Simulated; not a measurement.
**A point defect in HfO2: densities and their changes**

Supercell: a = 8.50 Å, b = 8.50 Å, c = 9.48 Å, α = 108.21°, β = 110.82°, γ = 104.79°.

All numbers below come from an electronic-structure code, DFT PBE, scalar-relativistic, plane waves, PAW.

Core electrons are frozen (PAW), so the maps are meaningful between the atoms, not at the nuclei.

### 1. The defect

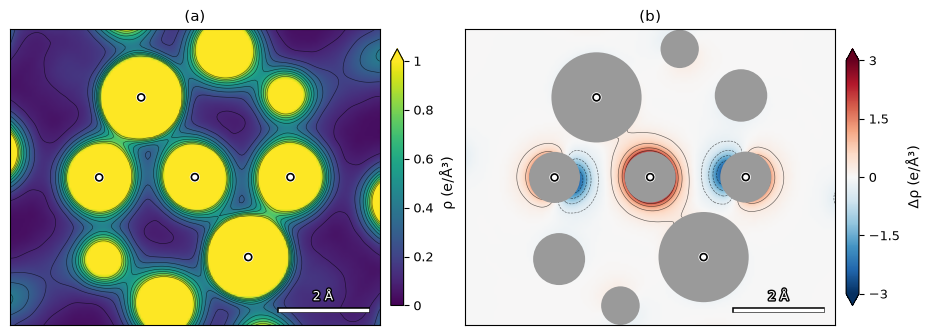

A point defect in HfO2, in a 48-site supercell (relaxed): (a) valence pseudo-density and (b) its difference from the perfect crystal, on a plane through the defect site (centre) and two of its neighbours; periodic copies of the defect may show near the edges. Circles mark nuclei; grey discs cover the cores in (b).

Host space group P2_1/c; k mesh 2×2×2, Gaussian smearing of 0.05 eV; spin-polarised. Periodic copies of the defect are only 8.5 Å apart, so its states may overlap. The defect started at one place with small seeded moments; other sites and spin states weren't tried.

**Which defect is it: interstitial O, interstitial H or interstitial Li?**

Interstitial O: the cell holds an extra atom off the host sites. Counted by group (filled d shells left out), the cell holds 6 valence electrons more than the perfect one.

### 2. Spin

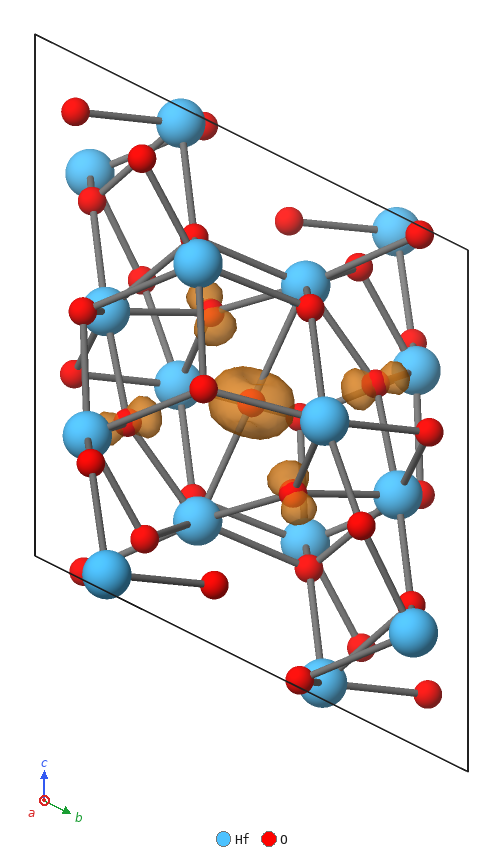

*Interstitial O in HfO2 (48-site supercell, relaxed). Spin density (up less down): orange surfaces at +0.2, none at −0.2 e/Å³, in the supercell (defect at the centre) seen along the a axis.*

**What does the spin density show?**

The supercell carries 2.0 μB.
- The unpaired spin is localised: about 90 % of it stands above the even share that like atoms far from the site hold, and about 95 % lies on the seven atoms within 2.3 Å of the site, out of 49. The largest shares are on the O atom at the site (55 %) and four O atoms 2.2 Å from the site (45 % together).
- Shares are sums over atomic cells sized by the Bader volumes, so neighbours' cells catch the tails of the central atom's orbitals, and their own moments can be near zero or opposite.

### 3. States near the Fermi level

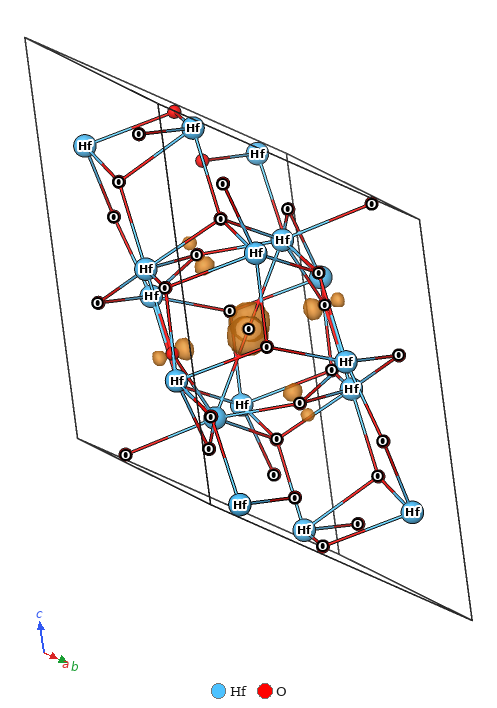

Interstitial O in HfO2 (48-site supercell, relaxed). Density of the Kohn–Sham states between +0.48 and +0.59 eV from the Fermi level (set midway between the highest filled and lowest empty level), scaled to one electron: orange surface at 0.15 1/Å³, in the supercell (defect at the centre) seen slightly off an axis.

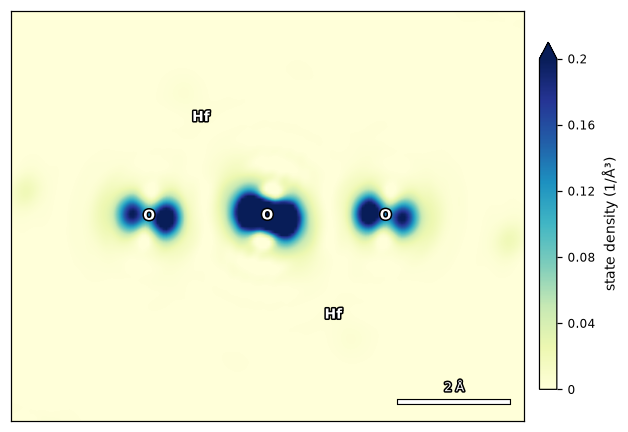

The same field as a map on a plane through the defect site (centre) and two of its neighbours; periodic copies of the defect may show near the edges.

**Describe this state.**

The state is localised: about 85 % of it stands above the even share that like atoms far from the site hold, and about 90 % lies on the seven atoms within 2.3 Å of the site, out of 49. The largest shares are on the O atom at the site (45 %) and four O atoms 2.2 Å from the site (45 % together).
Shares are sums over atomic cells sized by the Bader volumes.
Projected on a minimal set of atomic orbitals, a measure other than the cells, its character is O 2p (95 %).
The window holds 1 spin-orbital, empty, all of one spin.
The perfect supercell's gap on this k mesh is 4.2 eV (semilocal functionals narrow gaps, and a coarse mesh can miss the band edges).

### 4. Another window

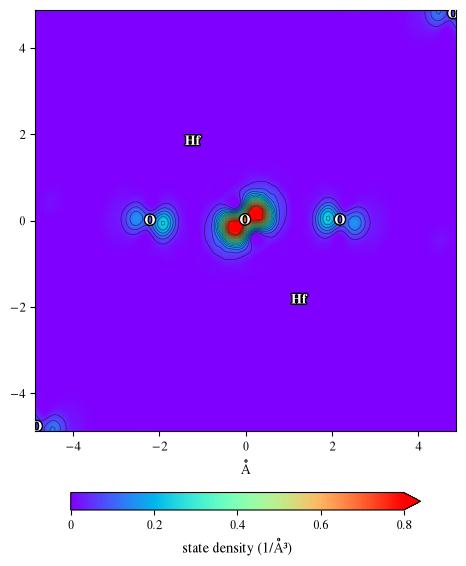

Interstitial O in HfO2 (48-site supercell, relaxed). Density of the Kohn–Sham states between +0.87 and +0.97 eV from the Fermi level (set midway between the highest filled and lowest empty level), scaled to one electron: a map on a plane through the defect site (centre) and two of its neighbours; periodic copies of the defect may show near the edges.

**Describe this state.**

The state is localised: about 90 % of it stands above the even share that like atoms far from the site hold, and about 90 % lies on the seven atoms within 2.3 Å of the site, out of 49. The largest shares are on the O atom at the site (50 %) and four O atoms 2.2 Å from the site (40 % together).
Shares are sums over atomic cells sized by the Bader volumes.
Projected on a minimal set of atomic orbitals, a measure other than the cells, its character is O 2p (95 %).
The window holds 1 spin-orbital, empty, all of one spin.
The perfect supercell's gap on this k mesh is 4.2 eV (semilocal functionals narrow gaps, and a coarse mesh can miss the band edges).

### 5. Changing the charge

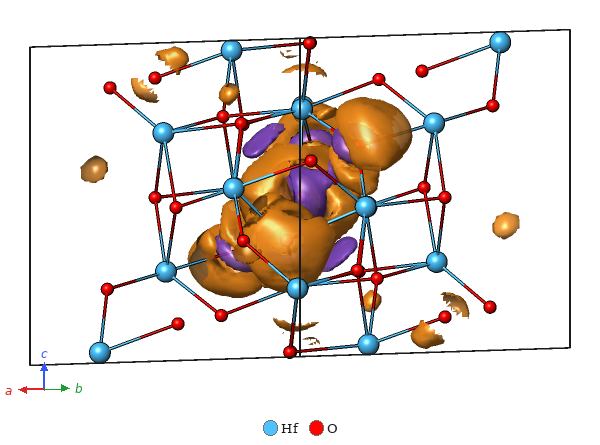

Interstitial O in HfO2 (48-site supercell, charge −1 at the neutral defect's positions). Change of density from the neutral defect, for each electron added, positive where density is gained: orange surfaces at +0.006 and purple ones at −0.006 1/Å³, in the supercell (defect at the centre) seen along [110] (the regions close to the nuclei are left out). Cores are masked to 1.0 Å (Hf) and 0.6 Å (O).

Host space group P2_1/c; k mesh 2×2×2, Gaussian smearing of 0.05 eV; spin-polarised; the charge is compensated by a uniform background, with no correction for the cell's size. Periodic copies of the defect are only 8.5 Å apart, so its states may overlap. The defect started at one place with small seeded moments; other sites and spin states weren't tried.

**Where does the charge come from or go?**

The map is the change of the whole density, so it holds the host's screening as well as the carrier: about 30 % of it stands above the even share that like atoms far from the site hold, and about 45 % lies on the seven atoms within 2.3 Å of the site, out of 49. The largest shares are on the O atom at the site (15 %) and four O atoms 2.2 Å from the site (25 % together).
Shares are sums over atomic cells sized by the Bader volumes.
The moment goes from 2.0 to 1.0 μB.
The moment changes by about one μB, so the electron added is of one spin; this alone doesn't say whether it belongs to the defect or to a host band.

Cost: 5 timed runs behind this (inputs of 48 to 49 atoms) took 34 s to 7.6 min of wall time each (median 6.7 min), on 4 threads of Intel Xeon Platinum 8175M (Skylake/Cascade Lake). Launch command: `dft run input.yaml --threads 4 --pin off --max-ram 10240MiB --backend cpu --events-out ev --progress --plain --runs-dir out`. The machines were shared with other jobs. The program was a development build.
